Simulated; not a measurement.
# Monolayer Tl2S: surface electronic structure

Wanted: the bands by layer, the work function or ionisation potential, and valence spectra of monolayer Tl2S.

Program: an electronic-structure code. Level of theory: DFT, PBEsol, plane-wave PAW, default files, scalar-relativistic, in the first sound run; inputs show where later runs differ. Results are calculated unless marked as measured.

### 1. The structure

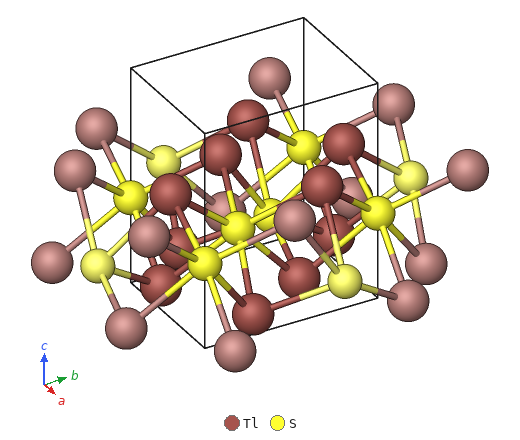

The starting structure, seen slightly off an axis (thallium brown, sulfur yellow). Some periodic images of atoms are drawn too.

### 2. The crystal that the slab is cut from

The crystal itself, as given and without relaxation, is the reference for what the surface changes.

Contents of input.yaml:

```yaml
crystal:
  lattice:
    - [7.1285112918, 0.0, 0.0]
    - [-3.5642556459, 6.1734718699, 0.0]
    - [0.0, 0.0, 6.2669312852]
  atoms:
    - { symbol: Tl, position: [0.32815101, 0.03438589, 0.07931515] }
    - { symbol: Tl, position: [0.62527831, 0.96320086, 0.61098437] }
    - { symbol: Tl, position: [0.03679914, 0.66207745, 0.61098437] }
    - { symbol: Tl, position: [0.33792255, 0.37472169, 0.61098437] }
    - { symbol: Tl, position: [0.96561411, 0.29376512, 0.07931515] }
    - { symbol: Tl, position: [0.70623488, 0.67184899, 0.07931515] }
    - { symbol: S, position: [0.6666666667, 0.3333333333, 0.37854601] }
    - { symbol: S, position: [0.3333333333, 0.6666666667, 0.25757458] }
    - { symbol: S, position: [0.0, 0.0, 0.39497885] }
kpoints:
  mp_grid: { grid: [3, 3, 4] }
scf:
  occupations: { method: fermi_dirac, width: 0.02 }
  n_extra_bands: 4
hamiltonian:
  xc: pbesol
  pseudopotentials: { kind: paw }
output:
  forces: true
  stress: true
```

Launch:

```console
dft run input.yaml --threads 4 --pin off --max-ram 8192MiB --backend cpu --events-out ev --progress --plain --runs-dir out
```

Numbers of over 12 decimals in the logs are rounded to 6 here.

Log:

```text
scf.n_extra_bands = 4 over 48 filled bands (N_el = 96.0): the run solves 52 bands
Engine: dft, aarch64-unknown-linux-gnu
Pseudopotentials: kind: paw
Pseudopotential: Tl, paw, valence charge 13, recommended cutoff 420 eV (normal), Tl.paw
Pseudopotential: S, paw, valence charge 6, recommended cutoff 420 eV (normal), S.paw
Functional definition: PBEsol
  exchange = pbesol_x
  correlation = pbesol_c
Crystal: 9 atoms, lattice volume = 275.793 Å³
Basis set: ecut = 420 eV, 5343 PW (Γ), exchange–correlation on 96×96×90 points (8 copies of the dense FFT grid, shifted against one another)
Bands: 52, of which v1, the nominal top of the filled ones, is band 48 counted from 1 (47 counted from 0)
Symmetry: 3 space group operations
Space group: P3 (ITA 143), of the structure as read, at distance tolerance 6.5e-5 Å
k-points: 11 of 36 (time reversal used)
Non-local potential: Tl, projectors of the file, l = 0: 2, l = 1: 2, l = 2: 2, l = 3: 1
Non-local potential: S, projectors of the file, l = 0: 2, l = 1: 2, l = 2: 2
PAW form: soft (Blöchl's): semilocal exchange-correlation on the pseudo side does not see the compensation charge
PAW frozen core: Tl, regenerated for the run's functional, and the local potential with it (the file was generated under x = pbe(κ = 0.804, μ = 0.219515), c = pbe(β = 0.066725))
PAW frozen core: S, regenerated for the run's functional, and the local potential with it (the file was generated under x = pbe(κ = 0.804, μ = 0.219515), c = pbe(β = 0.066725))
PAW one-centre angular grid: Tl, 590 points (default); XC on 64 Gauss nodes
PAW one-centre angular grid: S, 110 points (default); XC on 64 Gauss nodes
Initial density: superposition of atomic densities (neutral atoms: chi_scale 0, normalization atom), corrected by the library's trained network
Initial wavefunctions: pseudopotential atomic-orbital guess
Functional: x = pbesol(κ = 0.804, μ = 0.123457), c = pbesol(β = 0.046)
SCF iter   1: F=—  HF=-70431.464576 eV  |F-HF|=—  |Δ(HF+E_count)|=         —  Δρ=4.83e-3  dr2=1.30e-1  ethr=1.77e-3  ⟨swp⟩=6.6  Hψ=2020  notcnv=0
preconditioner: auto → Resta (q_TF=auto, 2.288 Å⁻¹)  ε∞=5.5  [insulator: Δε(μ)=0.971 eV  Ē_g=10.314 eV  σ=0.020 eV  W_gap=1.00  n_scr=70 (ndim 8)  ℏωp=21.9 eV  f_vac=0.012  D(μ)=0.00/eV (n_scr^D=0)  ε∞_Penn≈5.5]
SCF iter   2: F=—  HF=-70431.438205 eV  |F-HF|=—  |Δ(HF+E_count)|=   2.64e-2  Δρ=1.56e-3  dr2=9.58e-3  ethr=1.35e-4  ⟨swp⟩=2.2  Hψ=839  notcnv=0
SCF iter   3: F=—  HF=-70431.436949 eV  |F-HF|=—  |Δ(HF+E_count)|=   1.26e-3  Δρ=6.11e-4  dr2=1.12e-3  ethr=9.98e-6  ⟨swp⟩=2.9  Hψ=1124  notcnv=0
SCF iter   4: F=—  HF=-70431.437261 eV  |F-HF|=—  |Δ(HF+E_count)|=   3.11e-4  Δρ=1.54e-4  dr2=1.10e-4  ethr=1.17e-6  ⟨swp⟩=2.1  Hψ=761  notcnv=0
SCF iter   5: F=—  HF=-70431.437329 eV  |F-HF|=—  |Δ(HF+E_count)|=   6.85e-5  Δρ=4.81e-5  dr2=9.68e-6  ethr=1.15e-7  ⟨swp⟩=3.0  Hψ=1100  notcnv=0
SCF iter   6: F=—  HF=-70431.437460 eV  |F-HF|=—  |Δ(HF+E_count)|=   1.31e-4  Δρ=2.02e-5  dr2=2.59e-6  ethr=1.01e-8  ⟨swp⟩=2.0  Hψ=1082  notcnv=0
SCF iter   7: F=—  HF=-70431.437460 eV  |F-HF|=—  |Δ(HF+E_count)|=   3.54e-7  Δρ=5.69e-6  dr2=1.53e-7  ethr=2.70e-9  ⟨swp⟩=2.0  Hψ=1078  notcnv=0
SCF iter   8: F=-70431.437460 eV  HF=-70431.437460 eV  |F-HF|=9.09e-9  |Δ(HF+E_count)|=   6.57e-8  Δρ=1.74e-6  dr2=1.28e-8  ethr=1.04e-10  ⟨swp⟩=4.0  Hψ=1935  notcnv=0
SCF 1 converged in 8 iterations: F = -70431.437460 eV  dr2 = 1.28e-8
  greatest PAW one-centre occupation: 0.965 electrons in one spin orbital (limit 2), on the Tl atom at site 3 (counted from 0), in its partial waves of l = 2
SCF converged after 8 iterations
Free energy (F): -70431.437460 eV
Harris-Foulkes:  -70431.437460 eV  (|F-HF|=9.09e-9)
Internal energy: -70431.437460 eV  (E = F + TS)
E sigma→0 (E₀):  -70431.437460 eV
Fermi energy:    6.964122 eV
--- Per-component energies (eV) ---
  E_band       = -177.373789
  E_kinetic    = 2311.704401
  E_local      = -6590.129114  (includes V_loc(G=0)·N_el)
  E_nonlocal   = 2003.666786
  E_hartree    = 2428.990904
  E_xc         = -1658.645450
  E_vxc        = -1111.153378  (∫ρ·V_xc dr)
  E_paw        = -61852.818497  (= ΣΔE_a)
  E_vpaw       = -1649.441763  (= ΣTr[D̂ρ^β])
  E_aug_tail   = 0.000206  (compensation charges beyond the density's cutoff)
  E_ewald      = -7074.622135
  E_core_change = 0.415438  (= ΣΔE_core)
  E_smearing   = -0.000000  (= −TS)
  E_closure    = 0.000000  (closes the sum)
  Σ components = -70431.437460   (vs F -70431.437460, Δ=0.00e0)
--- Forces (eV/Å), atoms counted from 1 ---
  atom   1  Tl     0.01046132    -0.02061834     0.09997009
  atom   2  Tl     0.01073897     0.00728957    -0.09380294
  atom   3  Tl    -0.01168244     0.00565544    -0.09380294
  atom   4  Tl     0.00094347    -0.01294501    -0.09380294
  atom   5  Tl     0.01262535     0.01936894     0.09997009
  atom   6  Tl    -0.02308667     0.00124941     0.09997009
  atom   7  S      0.00000000     0.00000000    -0.03529330
  atom   8  S     -0.00000000     0.00000000     0.06976494
  atom   9  S      0.00000000     0.00000000    -0.05296901
  max |Σ_I F_I| component: 4.09e-6 eV/Å
--- Stress (GPa, compression-positive) ---
       -1.491466       0.000000      -0.000000
       -0.000000      -1.491466       0.000000
       -0.000000       0.000000      -1.645003
  P = ⅓ Tr σ = -1.5426 GPa (-15.426 kbar)
```

The job ended after 2.9 s (4 threads of Arm Neoverse V2, shared host; peak memory 0.62 GiB).

This step gave:

```
free energy         : -70431.4375 eV
Fermi energy        : 6.964 eV
gap by band count   : 1.017 eV
symmetry operations : 3
pressure            : -1.543 GPa
```

Forces of up to 0.10 eV/Å remain, so this geometry is not at rest at this level. At -1.5 GPa the cell is away from the equilibrium volume of this level: left free, it would shrink.

(Part 1 of 5 ends here.)

[Logs are printed without paths, hosts, clocks, repeated set-up lines and the standing remarks that a program may print on its own settings, such as how far it seeks lower states.]

[Hosts, paths, dates, database ids (printed as entryN), source tags and the programs' standing remarks are cut or masked in the printed files.]

[Maps of the electrostatic potential energy from the program leave out the sawtooth potential of an applied field or a dipole correction, so their vacuum need not be flat; work functions include it.]
